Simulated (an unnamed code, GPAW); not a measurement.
**Accuracy in the optics of BaCoS3 (model structure)**

Settings are changed, step by step, from a base run on BaCoS3 (model structure). The structure is a model built here, which may or may not match a known phase. It was built so: All O replaced by S and Sr replaced by Ba in the Pm-3m structure of SrCoO3. The cell is first relaxed with the unnamed code.

Program: GPAW 26.7.0. Level of theory: DFT, RPBE, plane-wave PAW (GPAW data sets), scalar-relativistic, RPA, optical limit. Results are calculated unless marked as measured.

**1. Starting point**

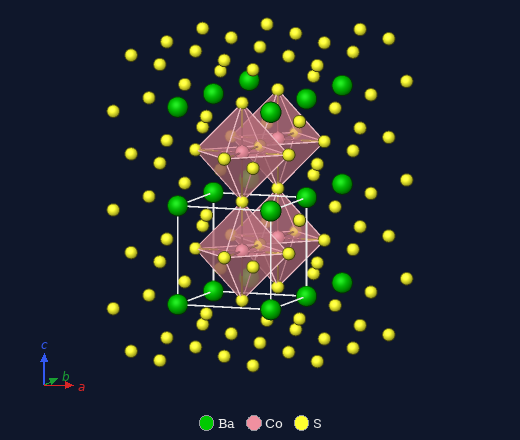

The starting structure, seen slightly off an axis (barium green, cobalt pink, sulfur yellow). 1×2×2 cells are drawn. Some periodic images of atoms are drawn too.

**2. Relaxation**

The structure was built or cut out here, so it is relaxed before any spectrum is computed.

This step: DFT, RPBE, plane-wave PAW, default files, scalar-relativistic, relaxation (unnamed code).

Contents of input.yaml:

```yaml
crystal:
  lattice:
    - [4.7385404, 0.0, 0.0]
    - [0.0, 4.7385404, 0.0]
    - [0.0, 0.0, 4.7385404]
  atoms:
    - { symbol: Ba, position: [0.0, 0.0, 0.0] }
    - { symbol: Co, position: [0.5, 0.5, 0.5], spin: 2.0 }
    - { symbol: S, position: [0.5, 0.0, 0.5] }
    - { symbol: S, position: [0.0, 0.5, 0.5] }
    - { symbol: S, position: [0.5, 0.5, 0.0] }
magnetization:
  spin_polarized: true
kpoints:
  mp_grid: { grid: [5, 5, 5] }
scf:
  occupations: { method: fermi_dirac, width: 0.05 }
hamiltonian:
  xc: rpbe
output:
  forces: true
  stress: true
relax:
  f_tol: 0.02
  max_steps: 50
  cell: {}
```

The run is started by

```console
$ dft run input.yaml --threads 1 --pin off --max-ram 4096MiB --backend cpu --events-out ev --progress --plain --runs-dir out
```

Numbers of over 12 decimals in the logs are rounded to 6 here.

Log:

```text
Engine: dft, aarch64-unknown-linux-gnu
Pseudopotentials: kind: paw
Pseudopotential: Ba, paw, valence charge 10, recommended cutoff 420 eV (normal), Ba.paw
Pseudopotential: Co, paw, valence charge 17, recommended cutoff 420 eV (normal), Co.paw
Pseudopotential: S, paw, valence charge 6, recommended cutoff 420 eV (normal), S.paw
Functional definition: RPBE
[...]
cell:  # Å, volume = 106.3047 Å³
    - [4.737154, 0, 0]
    - [0, 4.737154, 0]
    - [0, 0, 4.737154]
  atoms:
    - { symbol: Ba, position: [0, 0, 0] }
    - { symbol: Co, position: [0.5, 0.5, 0.5] }
    - { symbol: S, position: [0.5, 0, 0.5] }
    - { symbol: S, position: [0, 0.5, 0.5] }
    - { symbol: S, position: [0.5, 0.5, 0] }
[key lines of the parts left out:]
SCF converged after 6 iterations
Magnetization: 2.1672 μB (23.5836 up, 21.4164 down)
Free energy (F): -13810.435556 eV
Fermi energy:    8.480236 eV
P = ⅓ Tr σ = -0.0212 GPa (-0.212 kbar)
```

The job ended after 18 s (1 thread of Arm Neoverse V1, shared host; peak memory 0.4 GiB).

Little changed from the start: no atom moved by 0.005 Å and no cell edge by 0.1 %.

**3. Ground state**

First the ground state: is it a metal or has it a gap?

This step: DFT, RPBE, plane-wave PAW (GPAW data sets), scalar-relativistic, ground state (GPAW 26.7.0).

Contents of gs.py:

```python
from ase import Atoms
from ase.dft.bandgap import bandgap
from gpaw import GPAW, PW, FermiDirac

atoms = Atoms(['Ba', 'Co', 'S', 'S', 'S'],
              cell=[[4.73715376, 0.00000000, 0.00000000],
                    [0.00000000, 4.73715376, 0.00000000],
                    [0.00000000, 0.00000000, 4.73715376]],
              scaled_positions=[[0.00000000, 0.00000000, 0.00000000],
                                [0.50000000, 0.50000000, 0.50000000],
                                [0.50000000, 1.00000000, 0.50000000],
                                [1.00000000, 0.50000000, 0.50000000],
                                [0.50000000, 0.50000000, 0.00000000]],
              pbc=[True, True, True])
atoms.set_initial_magnetic_moments([0.0, 2.0, 0.0, 0.0, 0.0])
atoms.calc = GPAW(mode=PW(500), xc='RPBE', kpts={'size': (5, 5, 5), 'gamma': True},
                  occupations=FermiDirac(0.05), maxiter=150, txt='gs.txt')
print('energy (eV)', atoms.get_potential_energy())
print('Fermi level (eV)', atoms.calc.get_fermi_level())
print('valence electrons', atoms.calc.get_number_of_electrons())
print('gap (eV)', bandgap(atoms.calc, output=None)[0])
print('direct gap (eV)', bandgap(atoms.calc, direct=True, output=None)[0])
print('moments', atoms.get_magnetic_moments().round(3).tolist())
atoms.calc.write('gs.gpw')
```

The run is started by

```console
$ OMP_NUM_THREADS=1 python gs.py
```

Log:

```text
__  _  _
 | _ |_)|_||  |
 |__||  | ||/\| - 26.7.0

Versions:
  Python: 3.12.14
  ASE:    3.29.0
  Numpy:  2.5.5
  Scipy:  1.18.1
  Libxc:  7.0.0

Input parameters:
  mode=PW(ecut=500.0),
  kpts=MonkhorstPack(size=(5, 5, 5), gamma=True),
  maxiter=150,
  occupations=Occupations(name='fermi-dirac', width=0.05, fixmagmom=False),
  xc=XC(name='RPBE')

Diagonalizing LCAO Hamiltonian
Converting LCAO to pw mode
[...]
|         13 |         5.158 |     1.000 |         5.835 |     1.000 |
[...]
|         24 |        10.993 |     0.000 |        11.148 |     0.000 |
|         25 |        12.469 |     0.000 |        11.149 |     0.000 |

No gap
No difference between direct/indirect transitions

--- standard output ---
energy (eV) -24.228356
Fermi level (eV) 6.814414
valence electrons 37.0
gap (eV) 0.0
direct gap (eV) 0.0
moments [0.009, 1.264, 0.162, 0.162, 0.162]
[key lines of the parts left out:]
Converged in 16 steps
Free energy:     -24.255913
dipole moment: (-13.438277, -13.438277, -43.881931)  # |e|*Ang
```

Read-outs, printed or worked out from the files:

```
energy       : -24.23 eV
Fermi energy : 6.814 eV
electrons    : 37
site moments : 0.009, 1.264, 0.162, 0.162, 0.162 μB
```

There are states at the Fermi level within the smearing, so the occupations stay smeared and the carriers get a Drude term.

**4. Bands for the response**

The response needs many more empty bands than the density does.

This step: DFT, RPBE, plane-wave PAW (GPAW data sets), scalar-relativistic, bands at fixed density (GPAW 26.7.0).

Contents of nscf.py:

```python
from ase.dft.bandgap import bandgap
from gpaw import GPAW, FermiDirac

calc = GPAW('gs.gpw').fixed_density(kpts={'size': (8, 8, 8), 'gamma': True}, nbands=61, convergence={'bands': 55},
                                    occupations=FermiDirac(0.05), txt='nscf.txt')
print('gap (eV)', bandgap(calc, output=None)[0])
print('direct gap (eV)', bandgap(calc, direct=True, output=None)[0])
print('top band over the Fermi level (eV)', min(calc.get_eigenvalues(kpt=k)[54] for k in range(len(calc.get_ibz_k_points()))) - calc.get_fermi_level())
calc.write('full.gpw', mode='all')
```

The run is started by

```console
$ OMP_NUM_THREADS=1 python nscf.py
```

Log:

```text
Diagonalizing LCAO Hamiltonian
Converting LCAO to pw mode
convergence criteria:
- Maximum integral of absolute [eigenst]ate change: 4e-08 eV^2 / valence electron
maximum number of iterations: 150

SCF iterations
|iter     |      energy | eigst |  dens |  magmom |
|iter:   1||             | +3.41 |       |  +2.1604|
|iter:   2||             | +2.19 |       |  +2.1604|
|iter:   3||             | +1.21 |       |  +2.1604|
[...]
|iter:  17||             | -7.14 |       |  +2.1604|
|iter:  18||             | -7.34 |       |  +2.1604|
|iter:  19||             | -7.52c|       |  +2.1604|
SCF steps: 19
  __  _  _
 | _ |_)|_||  |
 |__||  | ||/\| - 26.7.0

Versions:
  Python: 3.12.14
  ASE:    3.29.0
  Numpy:  2.5.5
  Scipy:  1.18.1
  Libxc:  7.0.0

Input parameters:
  mode=PW(ecut=500.0),
  convergence={'bands': 55},
  gpts=array([25, 25, 25]),
  kpts=MonkhorstPack(size=(8, 8, 8), gamma=True),
  maxiter=150,
  nbands=61,
  occupations=Occupations(name='fermi-dirac', width=0.05, fixmagmom=False),
  parallel={},
  xc=XC(name='RPBE')

--- standard output ---
gap (eV) 0.0
direct gap (eV) 0.0
top band over the Fermi level (eV) 17.886407
```

**5. Dielectric function, RPA**

Local fields let the induced charge screen the field inside the cell, which as a rule lowers ε, most along directions where the density is uneven.

This step: DFT, RPBE, plane-wave PAW (GPAW data sets), scalar-relativistic, RPA, optical limit (GPAW 26.7.0).

Contents of df.py:

```python
from gpaw.response.df import DielectricFunction

df = DielectricFunction('full.gpw', frequencies={'type': 'nonlinear', 'domega0': 0.03, 'omega2': 8},
                        ecut=30,
                        eta=0.15,
                        nbands=55,
                        rate=0.03,
                        txt='df.txt')
for direction in ['x']:
    df.get_dielectric_function(xc='RPA', direction=direction, filename=f'df_{direction}.csv')
```

The run is started by

```console
$ OMP_NUM_THREADS=1 python df.py
```

Log:

```text
Using integrator: PointIntegrator
NonLinearFrequencyDescriptor(from 0.000 to 49.845 eV, 465 points)
Nonperiodic BCs:  [False False False]
Using integrator: PointIntegrator
NonLinearFrequencyDescriptor(from 0.000 to 49.845 eV, 465 points)
Nonperiodic BCs:  [False False False]
Using integrator: PointIntegrator

Calculating chi0 body with:
    Ground state adapter containing:
    Number of spins: 2
    Number of kpoints: 512
    Number of irreducible kpoints: 35
    Number of completely occupied states: 13
    Number of partially occupied states: 21

[...]
Integral kind: spectral function wings

Calculating drude chi0 with:
    Number of frequency points:465
    Plasma frequency decay rate: 0.03 eV

    Ground state adapter containing:
    Number of spins: 2
    Number of kpoints: 512
    Number of irreducible kpoints: 35
    Number of completely occupied states: 13
    Number of partially occupied states: 21

Symmetries of q_c:
    Direct symmetries (Uq -> q): 48
    Indirect symmetries (TUq -> q): 0
In total 48 allowed symmetries.

35 groups of equivalent kpoints. 93.1640625% reduction.

Integral kind: intraband
Plasma frequency:
[[3.62+0.j 0.  -0.j 0.  +0.j]
 [0.  -0.j 3.62+0.j 0.  +0.j]
 [0.  +0.j 0.  +0.j 3.62+0.j]]
```

Sum at mesh points, not converged in k. Im ε, E ∥ x against photon energy; read off at these points:

```csv
photon energy (eV),"Im ε, E ∥ x"
1.0,16.8
2.0,5.77
3.0,2.24
4.0,2.02
5.0,3.91
5.5,5.26
6.0,4.46
7.0,3.84
8.0,3.23
8.7,3.69
9.0,3.43
10.0,3.06
11.0,2.26
12.0,1.93
13.0,1.23
14.0,1.18
15.0,1.31
16.0,1.44
16.2,1.49
17.0,1.31
```

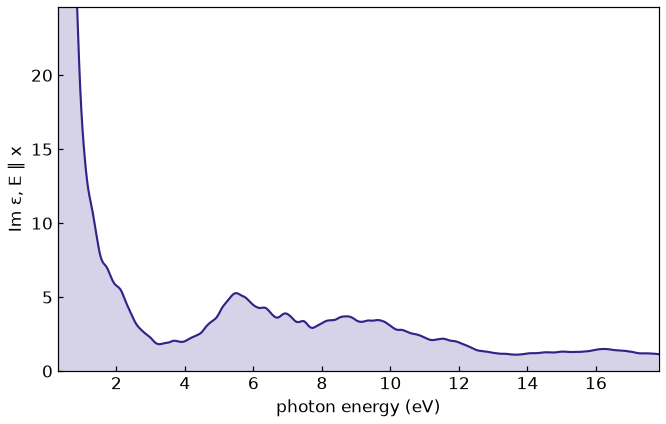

Im ε, E ∥ x against photon energy.

**6. Carrier damping, 0.01 eV**

The Drude term's damping is changed.

Changes to df.py since step 5:

```diff
@@ -6,3 +6,3 @@
                         nbands=55,
-                        rate=0.03,
+                        rate=0.01,
                         txt='df.txt')
```

The run is started by

```console
$ OMP_NUM_THREADS=1 python df.py
```

Log:

```text
Using integrator: PointIntegrator
NonLinearFrequencyDescriptor(from 0.000 to 49.845 eV, 465 points)
Nonperiodic BCs:  [False False False]
Using integrator: PointIntegrator
NonLinearFrequencyDescriptor(from 0.000 to 49.845 eV, 465 points)
Nonperiodic BCs:  [False False False]
Using integrator: PointIntegrator

Calculating chi0 body with:
    Ground state adapter containing:
    Number of spins: 2
    Number of kpoints: 512
    Number of irreducible kpoints: 35
    Number of completely occupied states: 13
    Number of partially occupied states: 21

[...]
Integral kind: spectral function wings

Calculating drude chi0 with:
    Number of frequency points:465
    Plasma frequency decay rate: 0.01 eV

    Ground state adapter containing:
    Number of spins: 2
    Number of kpoints: 512
    Number of irreducible kpoints: 35
    Number of completely occupied states: 13
    Number of partially occupied states: 21

Symmetries of q_c:
    Direct symmetries (Uq -> q): 48
    Indirect symmetries (TUq -> q): 0
In total 48 allowed symmetries.

35 groups of equivalent kpoints. 93.1640625% reduction.

Integral kind: intraband
Plasma frequency:
[[3.62+0.j 0.  -0.j 0.  +0.j]
 [0.  -0.j 3.62+0.j 0.  +0.j]
 [0.  +0.j 0.  +0.j 3.62+0.j]]
```

The runs together. The Im ε by photon energy; read off at these points:

```csv
photon energy (eV),base run,"carrier damping, 0.01 eV"
1.0,16.8,16.2
2.0,5.77,5.71
3.0,2.24,2.23
4.0,2.02,2.01
5.0,3.91,3.90
5.5,5.26,5.26
6.0,4.46,4.46
7.0,3.84,3.84
8.0,3.23,3.23
8.7,3.69,3.69
9.0,3.43,3.43
10.0,3.06,3.06
11.0,2.26,2.26
12.0,1.93,1.93
13.0,1.23,1.23
14.0,1.18,1.18
15.0,1.31,1.31
16.0,1.44,1.44
16.2,1.49,1.49
17.0,1.31,1.31
```

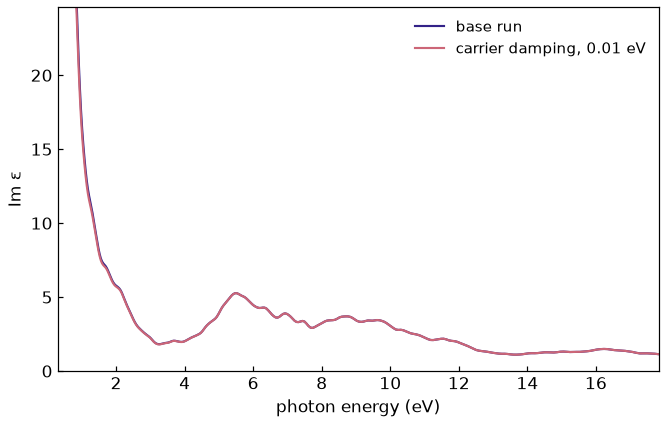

Im ε against photon energy.

**7. Tetrahedron sum**

Tetrahedron integration interpolates energies linearly between mesh points.

Changes to df.py since step 6:

```diff
@@ -6,3 +6,4 @@
                         nbands=55,
-                        rate=0.01,
+                        integrationmode='tetrahedron integration',
+                        rate=0.03,
                         txt='df.txt')
```

The run is started by

```console
$ OMP_NUM_THREADS=1 python df.py
```

Log:

```text
Using integrator: TetrahedronIntegrator
NonLinearFrequencyDescriptor(from 0.000 to 49.845 eV, 465 points)
Nonperiodic BCs:  [False False False]
Using integrator: TetrahedronIntegrator
NonLinearFrequencyDescriptor(from 0.000 to 49.845 eV, 465 points)
Nonperiodic BCs:  [False False False]
Using integrator: TetrahedronIntegrator

Calculating chi0 body with:
    Ground state adapter containing:
    Number of spins: 2
    Number of kpoints: 512
    Number of irreducible kpoints: 35
    Number of completely occupied states: 13
    Number of partially occupied states: 21

[...]
In total 48 allowed symmetries.

35 groups of equivalent kpoints. 93.1640625% reduction.

Calculating drude chi0 with:
    Number of frequency points:465
    Plasma frequency decay rate: 0.03 eV

    Ground state adapter containing:
    Number of spins: 2
    Number of kpoints: 512
    Number of irreducible kpoints: 35
    Number of completely occupied states: 13
    Number of partially occupied states: 21

Symmetries of q_c:
    Direct symmetries (Uq -> q): 48
    Indirect symmetries (TUq -> q): 0
In total 48 allowed symmetries.

35 groups of equivalent kpoints. 93.1640625% reduction.

Plasma frequency:
[[3.77+0.j 0.  -0.j 0.  +0.j]
 [0.  +0.j 3.77+0.j 0.  +0.j]
 [0.  +0.j 0.  +0.j 3.77+0.j]]
```

The tetrahedron sum gives smoother curves; where it departs from the point sum, at least one of the two isn't converged on this mesh.

The runs together. Im ε against photon energy; read off at these points:

```csv
photon energy (eV),base run,tetrahedron sum
1.0,16.8,24.4
2.0,5.77,6.25
3.0,2.24,2.31
4.0,2.02,1.96
5.0,3.91,3.83
5.5,5.26,5.44
6.0,4.46,4.74
7.0,3.84,3.69
8.0,3.23,3.38
8.7,3.69,3.65
9.0,3.43,3.55
10.0,3.06,3.14
11.0,2.26,2.28
12.0,1.93,1.91
13.0,1.23,1.24
14.0,1.18,1.21
15.0,1.31,1.29
16.0,1.44,1.43
16.2,1.49,1.44
17.0,1.31,1.30
```

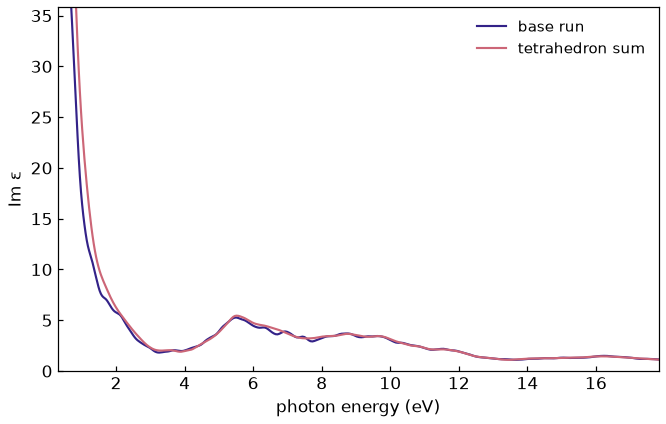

Im ε, plotted against photon energy.

**8. What came out**

**Reading.** The carriers' damping of 0.03 eV is typed, not computed; it shapes the response at the lowest energies. Spin-orbit coupling is left out although heavy atoms are present. The magnetic state comes from one start and need not be the lowest. The curves end at 18 eV, about where the summed bands run out. In this version of GPAW the matrix elements of the optical limit are incomplete, which can lower ε − 1 by up to a tenth where first-row anions or d states rule, and shift it by more in d metals. GPAW's carrier term has the form −ωp²/(ω + i·rate)², which damps like twice the rate and fails at low energy, so the curves leave the lowest energies out. In the base run the sum runs over mesh points 0.17 Å⁻¹ apart with no interpolation, so peaks are partly noise of the mesh, and the Drude plasma energy, a sum over the Fermi surface, isn't converged.

[Machine, clock and banner lines and Python warnings are left out of the logs.]

[Logs are printed without paths, hosts, clocks, repeated set-up lines and the standing remarks that a program may print on its own settings, such as how far it seeks lower states.]

[Hosts, paths, dates, database ids (printed as entryN), source tags and the programs' standing remarks are cut or masked in the printed files.]
